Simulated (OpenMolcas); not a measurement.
Multiconfigurational calculation for Tm³⁺

Tm³⁺, among 4 point charges of −1 e at 2.64 Å, tetrahedron (Td), whose field is part of the energies. Computed at this level: state-averaged CASSCF, active space 12 electrons in the shell 4f, basis ANO-RCC-VTZP, DKH2 scalar Hamiltonian, spin-orbit coupling by RASSI with atomic mean-field integrals (OpenMolcas).

**Key numbers**

- outcome: converged
- energy of the lowest spin-free term: −13555.79516 hartree
- energy of the lowest spin-orbit level: −13555.82689 hartree
- largest spread among components of a term: 0.0 cm⁻¹
- hardware: 1 CPU thread, shared host
- wall time: 15 s

**Remarks**

Without dynamic correlation the splittings between terms come out too large, often by 20 to 50 %. Limits: point charges have no covalency.

**Input file**
```
&GATEWAY
Coord
1

Tm 0.0 0.0 0.0
Basis=ANO-RCC-VTZP
Group=NoSym
NoMove
AngMom=0.0 0.0 0.0
AMFI
XField
4 Angstrom 0
1.524205 1.524205 1.524205 -1.000000
1.524205 -1.524205 -1.524205 -1.000000
-1.524205 1.524205 -1.524205 -1.000000
-1.524205 -1.524205 1.524205 -1.000000
&SEWARD
&RASSCF
FileOrb=start.orb
Symmetry=1
Spin=3
nActEl=12 0 0
Inactive=27
Ras2=7
CIRoot=21 21 1
SDav=21
CIMx=300
Iter=120 100
PrWF=0.3
OrbListing=Nothing
MaxOrb=0
>>> COPY $Project.JobIph JOB001
&RASSCF
FileOrb=start.orb
Symmetry=1
Spin=1
nActEl=12 0 0
Inactive=27
Ras2=7
CIRoot=28 28 1
SDav=28
CIMx=300
Iter=120 100
PrWF=0.3
OrbListing=Nothing
MaxOrb=0
CIOnly
>>> COPY $Project.JobIph JOB002
&RASSI
NrOfJobIphs=2 21 27
1 2 3 4 5 6 7 8 9 10 11 12 13 14 15 16 17 18 19 20 21
1 2 3 4 5 6 7 8 9 10 11 12 13 14 15 16 17 18 19 20 21 22 23 24 25 26 27
IphNames
JOB001
JOB002
EJob
SpinOrbit
DIPRint=1.0
SOCoupling=1000.0
Subsets=2
Property=9
'ANGMOM' 1 'ANGMOM' 2 'ANGMOM' 3 'MLTPL  1' 1 'MLTPL  1' 2 'MLTPL  1' 3
'AMFI' 1 'AMFI' 2 'AMFI' 3
SOProperty=3
'ANGMOM' 1 'ANGMOM' 2 'ANGMOM' 3
```

The file start.orb holds starting orbitals from an earlier step. A driver script formed the levels outside the program, from RASSI's spin-orbit matrix and the active-space energies, averaged over the components of each term or state.

Run as:
```bash
OMP_NUM_THREADS=1 MOLCAS_MEM=2252 MOLCAS_PROJECT=a pymolcas a.inp > a.log  # once for each step of the input, in one work folder
```

**The program's output (extracts)**
```
--- SEWARD ---
Basis set label: TM.ANO-RCC...8S7P5D3F2G1H.

      Electronic valence basis set:
      ------------------
      Associated Effective Charge  69.000000 au
      Associated Actual Charge     69.000000 au
      Nuclear Model: Point charge

      Shell  nPrim  nBasis  Cartesian Spherical Contaminant
         s      25       8        X
         p      22       7        X
         d      15       5                 X
         f      11       3                 X
         g       4       2                 X
         h       2       1                 X
                  Relativistic Douglas-Kroll-Hess integrals:
                    - DKH order of Hamiltonian: 2
                    - DKH order of Properties : 0
                  Atomic mean-field integrals
--- RASSCF ---
Wave function specifications:
      -----------------------------

      Number of closed shell electrons          54
      Number of electrons in active shells      12
      Max number of holes in RAS1 space          0
      Max nr of electrons in RAS3 space          0
      Number of inactive orbitals               27
      Number of active orbitals                  7
      Number of secondary orbitals              70
      Spin quantum number                      1.0
      State symmetry                             1
Orbital specifications:
      -----------------------

      Symmetry species                           1
                                                 a
      Frozen orbitals                            0
      Inactive orbitals                         27
      Active orbitals                            7
      RAS1 orbitals                              0
      RAS2 orbitals                              7
      RAS3 orbitals                              0
      Secondary orbitals                        70
      Deleted orbitals                           0
      Number of basis functions                104
      Number of CSFs                            21
      Number of root(s) required                21
      Iter CI   SX   CI       RASSCF       Energy    max ROT     max BLB   max BLB  Level Ln srch  Step   QN
          iter iter root      energy       change     param      element    value   shift minimum  type update
 Nr of preliminary CI iterations:   1
      Total energies have been shifted. Add               -13000.00 au
        1   1   11    0  -555.57541725    0.00E+00  -7.23E-02   29  63 1  4.29E-01*  0.02   0.00    SX    NO
        2   1   12    0  -555.60500890   -2.96E-02*  7.37E-02   31  65 1 -4.37E-01*  0.00   0.00    SX    NO
        3   1   10    0  -555.54895029    5.61E-02*  7.79E-02   31  65 1  5.39E-01*  0.04   0.00    SX    NO
        4   1   12    0  -555.53917708    9.77E-03*  8.23E-02   31  65 1 -5.19E-01*  0.04   0.00    SX    NO
        5   1   10    0  -555.49408138    4.51E-02*  4.36E-02   31  65 1  6.06E-01*  0.07   0.48    SX   YES
        6   1   10    0  -555.75751760   -2.63E-01* -2.94E-03   31  72 1  3.37E-02*  0.00   0.96    QN   YES
        7   1    8    0  -555.75849662   -9.79E-04* -9.00E-04   31  65 1  3.95E-03*  0.00   1.05    QN   YES
        8   1    8    0  -555.75852837   -3.17E-05* -1.47E-04   24  37 1 -9.26E-04*  0.00   0.93    QN   YES
        9   1    7    0  -555.75852970   -1.33E-06*  1.84E-05   27  43 1 -1.48E-04*  0.00   0.92    QN   YES
       10   1    5    0  -555.75852972   -2.03E-08* -1.82E-06   15  37 1  6.85E-06   0.00   1.02    QN   YES
       11   1    3    0  -555.75852972   -7.09E-11   1.01E-06   31  47 1  1.22E-06   0.00   2.50    QN   YES
      Convergence after 11 iterations
       12   1    3    0  -555.75852972    3.64E-12   1.01E-06   15  37 1 -3.89E-07   0.00   2.50    QN   YES
      Natural orbitals and occupation numbers for root  1
      sym 1:   2.000000   1.592711   1.592711   1.984502   1.984502   1.422787   1.422787
      Natural orbitals and occupation numbers for root  2
      sym 1:   1.987047   1.584456   1.428497   2.000000   1.428497   1.584456   1.987047
      Natural orbitals and occupation numbers for root  3
      sym 1:   1.446824   1.446824   1.993472   1.993472   1.559704   1.559704   2.000000
::    RASSCF root number  1 Total energy: -13555.79516463
::    RASSCF root number  2 Total energy: -13555.79516463
::    RASSCF root number  3 Total energy: -13555.79516463
::    RASSCF root number  4 Total energy: -13555.79514513
::    RASSCF root number  5 Total energy: -13555.79514513
::    RASSCF root number  6 Total energy: -13555.79514513
::    RASSCF root number  7 Total energy: -13555.79497561
::    RASSCF root number  8 Total energy: -13555.79497561
::    RASSCF root number  9 Total energy: -13555.79495761
::    RASSCF root number 10 Total energy: -13555.79495761
::    RASSCF root number 11 Total energy: -13555.79495761
::    RASSCF root number 12 Total energy: -13555.75855712
::    RASSCF root number 13 Total energy: -13555.75855712
::    RASSCF root number 14 Total energy: -13555.75855712
::    RASSCF root number 15 Total energy: -13555.75852456
::    RASSCF root number 16 Total energy: -13555.75852456
::    RASSCF root number 17 Total energy: -13555.75852456
::    RASSCF root number 18 Total energy: -13555.75845967
::    RASSCF root number 19 Total energy: -13555.62455536
::    RASSCF root number 20 Total energy: -13555.62455536
::    RASSCF root number 21 Total energy: -13555.62455536
--- RASSCF ---
Wave function specifications:
      -----------------------------

      Number of closed shell electrons          54
      Number of electrons in active shells      12
      Max number of holes in RAS1 space          0
      Max nr of electrons in RAS3 space          0
      Number of inactive orbitals               27
      Number of active orbitals                  7
      Number of secondary orbitals              70
      Spin quantum number                      0.0
      State symmetry                             1
Orbital specifications:
      -----------------------

      Symmetry species                           1
                                                 a
      Frozen orbitals                            0
      Inactive orbitals                         27
      Active orbitals                            7
      RAS1 orbitals                              0
      RAS2 orbitals                              7
      RAS3 orbitals                              0
      Secondary orbitals                        70
      Deleted orbitals                           0
      Number of basis functions                104
      Number of CSFs                            28
      Number of root(s) required                28
      Iter CI   SX   CI       RASSCF       Energy    max ROT     max BLB   max BLB  Level Ln srch  Step   QN
          iter iter root      energy       change     param      element    value   shift minimum  type update
 Nr of preliminary CI iterations:   1
        1   1    0    0-13555.67263739    0.00E+00   0.00E+00   29  63 1 -7.77E-03*  0.00   0.00    SX    NO
      Natural orbitals and occupation numbers for root  1
      sym 1:   1.728325   0.904927   1.970032   1.728325   1.970032   1.970032   1.728325
      Natural orbitals and occupation numbers for root  2
      sym 1:   1.983435   1.241529   1.241528   2.000000   1.983435   1.775037   1.775037
      Natural orbitals and occupation numbers for root  3
      sym 1:   1.968273   1.250507   1.968273   2.000000   1.250507   1.781221   1.781221
::    RASSCF root number  1 Total energy: -13555.75370567
::    RASSCF root number  2 Total energy: -13555.75357551
::    RASSCF root number  3 Total energy: -13555.75357551
::    RASSCF root number  4 Total energy: -13555.75357551
::    RASSCF root number  5 Total energy: -13555.75348255
::    RASSCF root number  6 Total energy: -13555.75348255
::    RASSCF root number  7 Total energy: -13555.75330494
::    RASSCF root number  8 Total energy: -13555.75330494
::    RASSCF root number  9 Total energy: -13555.75330494
::    RASSCF root number 10 Total energy: -13555.66635169
::    RASSCF root number 11 Total energy: -13555.66635169
::    RASSCF root number 12 Total energy: -13555.66635169
::    RASSCF root number 13 Total energy: -13555.66615894
::    RASSCF root number 14 Total energy: -13555.66615894
::    RASSCF root number 15 Total energy: -13555.63907660
::    RASSCF root number 16 Total energy: -13555.63904409
::    RASSCF root number 17 Total energy: -13555.63904409
::    RASSCF root number 18 Total energy: -13555.63904409
::    RASSCF root number 19 Total energy: -13555.63900829
::    RASSCF root number 20 Total energy: -13555.63900829
::    RASSCF root number 21 Total energy: -13555.63900829
::    RASSCF root number 22 Total energy: -13555.63885996
::    RASSCF root number 23 Total energy: -13555.63882625
::    RASSCF root number 24 Total energy: -13555.63882625
::    RASSCF root number 25 Total energy: -13555.63882625
::    RASSCF root number 26 Total energy: -13555.63881450
::    RASSCF root number 27 Total energy: -13555.63881450
::    RASSCF root number 28 Total energy: -13555.41496028
--- RASSI ---
SPIN-FREE ENERGIES:
  (Shifted by EMIN (a.u.) =     -13555.7951646266)

 SF State       Relative EMIN(au)   Rel lowest level(eV)    D:o, cm**(-1)      L_eff

     1             0.0000000000        0.0000000000              0.0000         5.0
     2             0.0000000000        0.0000000000              0.0000         5.0
     3             0.0000000000        0.0000000000              0.0000         5.0
     4             0.0000194965        0.0005305262              4.2790         5.0
     5             0.0000194965        0.0005305262              4.2790         5.0
     6             0.0000194965        0.0005305262              4.2790         5.0
     7             0.0001890211        0.0051435268             41.4853         5.0
     8             0.0001890211        0.0051435268             41.4853         5.0
     9             0.0002070181        0.0056332486             45.4352         5.0
    10             0.0002070181        0.0056332486             45.4352         5.0
    11             0.0002070181        0.0056332486             45.4352         5.0
    12             0.0366075105        0.9961411074           8034.4199         3.0
    13             0.0366075105        0.9961411074           8034.4199         3.0
    14             0.0366075105        0.9961411074           8034.4199         3.0
    15             0.0366400645        0.9970269481           8041.5647         3.0
    16             0.0366400645        0.9970269481           8041.5647         3.0
    17             0.0366400645        0.9970269481           8041.5647         3.0
    18             0.0367049610        0.9987928700           8055.8078         3.0
    22             0.0414589580        1.1281557185           9099.1895         4.0
    23             0.0415891167        1.1316975194           9127.7561         4.0
    24             0.0415891167        1.1316975194           9127.7561         4.0
    25             0.0415891167        1.1316975194           9127.7561         4.0
    26             0.0416820755        1.1342270568           9148.1582         4.0
    27             0.0416820755        1.1342270568           9148.1582         4.0
    28             0.0418596856        1.1390600725           9187.1391         4.0
    29             0.0418596856        1.1390600725           9187.1391         4.0
    30             0.0418596856        1.1390600725           9187.1391         4.0
    31             0.1288129399        3.5051786601          28271.1725         2.0
    32             0.1288129399        3.5051786601          28271.1725         2.0
    33             0.1288129399        3.5051786601          28271.1725         2.0
    34             0.1290056898        3.5104236544          28313.4762         2.0
    35             0.1290056898        3.5104236544          28313.4762         2.0
    36             0.1560880218        4.2473714499          34257.3610         6.0
    37             0.1561205324        4.2482561086          34264.4963         6.0
    38             0.1561205324        4.2482561086          34264.4963         6.0
    39             0.1561205324        4.2482561086          34264.4963         6.0
    40             0.1561563329        4.2492302905          34272.3536         6.0
    41             0.1561563329        4.2492302905          34272.3536         6.0
    42             0.1561563329        4.2492302905          34272.3536         6.0
    43             0.1563046651        4.2532666153          34304.9088         6.0
Eigenvalues of complex Hamiltonian:
   -----------------------------------
  (Shifted by EMIN (a.u.) =     -13555.7951646266)

 SO State       Relative EMIN(au)   Rel lowest level(eV)    D:o, cm**(-1)     J-value

     1            -0.0317257980        0.0000000001              0.0000         5.7
     2            -0.0317257980        0.0000000000              0.0000         3.7
     3            -0.0317214608        0.0001180209              0.9519         5.8
     4            -0.0317214608        0.0001180209              0.9519         5.6
     5            -0.0317214608        0.0001180208              0.9519         2.5
     6            -0.0317109066        0.0004052153              3.2683         4.8
     7            -0.0315771348        0.0040453324             32.6278         4.4
     8            -0.0315771348        0.0040453325             32.6278         5.6
     9            -0.0315771348        0.0040453324             32.6278         4.3
    10            -0.0315544697        0.0046620820             37.6022         4.8
    11            -0.0315544697        0.0046620819             37.6022         4.7
    12            -0.0315544697        0.0046620820             37.6022         4.9
    13            -0.0315301840        0.0053229281             42.9323         4.8
    14            -0.0007253613        0.8435648573           6803.8094         3.2
    15            -0.0006483576        0.8456602357           6820.7098         2.3
    16            -0.0006483576        0.8456602357           6820.7098         3.8
    17            -0.0006483576        0.8456602357           6820.7098         3.3
    18            -0.0005932823        0.8471589085           6832.7974         3.0
    19            -0.0005932823        0.8471589085           6832.7974         3.3
    20            -0.0004803199        0.8502327739           6857.5898         3.0
    21            -0.0004803199        0.8502327739           6857.5898         3.0
    22            -0.0004803199        0.8502327739           6857.5898         3.5
    23             0.0061364488        1.0302842224           8309.8027         3.5
    24             0.0061364488        1.0302842225           8309.8027         3.5
    25             0.0061364488        1.0302842226           8309.8027         4.8
    26             0.0061611073        1.0309552148           8315.2146         3.7
    27             0.0061611073        1.0309552148           8315.2146         4.1
    28             0.0061611073        1.0309552149           8315.2146         4.2
    29             0.0062617373        1.0336934964           8337.3003         3.3
    30             0.0062617373        1.0336934965           8337.3003         4.6
    31             0.0062764682        1.0340943439           8340.5334         4.0
    32             0.0062764682        1.0340943439           8340.5334         3.8
    33             0.0062764682        1.0340943439           8340.5334         4.2
    34             0.0289480213        1.6510187326          13316.3641         2.8
    35             0.0289480213        1.6510187325          13316.3641         3.5
    36             0.0289483225        1.6510269287          13316.4302         2.3
    37             0.0289483225        1.6510269288          13316.4302         3.5
    38             0.0289483225        1.6510269288          13316.4302         3.6
    39             0.0289492725        1.6510527781          13316.6387         3.2
    40             0.0290265414        1.6531553733          13333.5973         3.4
    41             0.0290265414        1.6531553733          13333.5973         3.1
Weights of the five most important spin-orbit-free states for each spin-orbit state.

 SO State  Total energy (au)           Spin-free states, spin, and weights
 -------------------------------------------------------------------------------------------------------
    1        -0.031726       2 1.0  0.4267    3 1.0  0.2663    4 1.0  0.1190    1 1.0  0.0747    6 1.0  0.0739
    2        -0.031726       1 1.0  0.4371    3 1.0  0.2455    5 1.0  0.1177    2 1.0  0.0851    6 1.0  0.0764
    3        -0.031721       3 1.0  0.2704    2 1.0  0.2635    6 1.0  0.2148    5 1.0  0.1900    4 1.0  0.0384
    4        -0.031721       1 1.0  0.2598    2 1.0  0.2552    4 1.0  0.2006    5 1.0  0.1765    6 1.0  0.0662
    5        -0.031721       1 1.0  0.2741    3 1.0  0.2447    4 1.0  0.2043    6 1.0  0.1622    5 1.0  0.0767
    6        -0.031711       5 1.0  0.3312    6 1.0  0.3312    4 1.0  0.3312   43 0.0  0.0063   17 1.0  0.0000
    7        -0.031577       8 1.0  0.2700    7 1.0  0.2099   11 1.0  0.1160   10 1.0  0.0865    9 1.0  0.0847
    8        -0.031577       7 1.0  0.4457    9 1.0  0.1473   10 1.0  0.0946    6 1.0  0.0685    4 1.0  0.0619
    9        -0.031577       8 1.0  0.4157   11 1.0  0.1259   10 1.0  0.1060    6 1.0  0.0686    7 1.0  0.0643
   10        -0.031554       9 1.0  0.2633   10 1.0  0.1855    8 1.0  0.1590    7 1.0  0.1418   11 1.0  0.1140
   11        -0.031554       9 1.0  0.2813    8 1.0  0.2429   11 1.0  0.1803   10 1.0  0.1012    7 1.0  0.0579
   12        -0.031554      10 1.0  0.2761   11 1.0  0.2685    7 1.0  0.2515    5 1.0  0.0579    8 1.0  0.0493
```

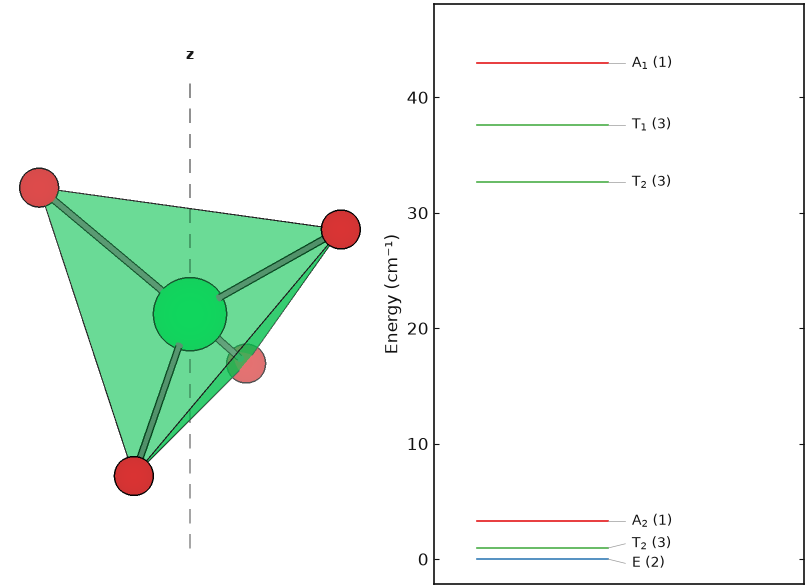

Fig. 1: Tm³⁺ (4f¹²) among 4 point charges of −1 e at 2.64 Å, arranged as: tetrahedron (Td), with its levels. Labels give the representation in O, Td, D4 or D3 as the site allows (double group for half-integer spin) where it could be assigned and, in brackets, the degeneracy; spin-free states, where drawn, share the zero of the spin-orbit levels. The ground level is E, doubly degenerate, 99 % from states of spin multiplicity 3 (of the 28 states of multiplicity 1, 27 enter the spin-orbit step), effective J = 6.00, with |mJ| = 0 the largest share (44 %). Its principal g values are all close to zero. The next level lies at 0.95 cm⁻¹ (T₂). The lowest J multiplet spreads over 43 cm⁻¹.
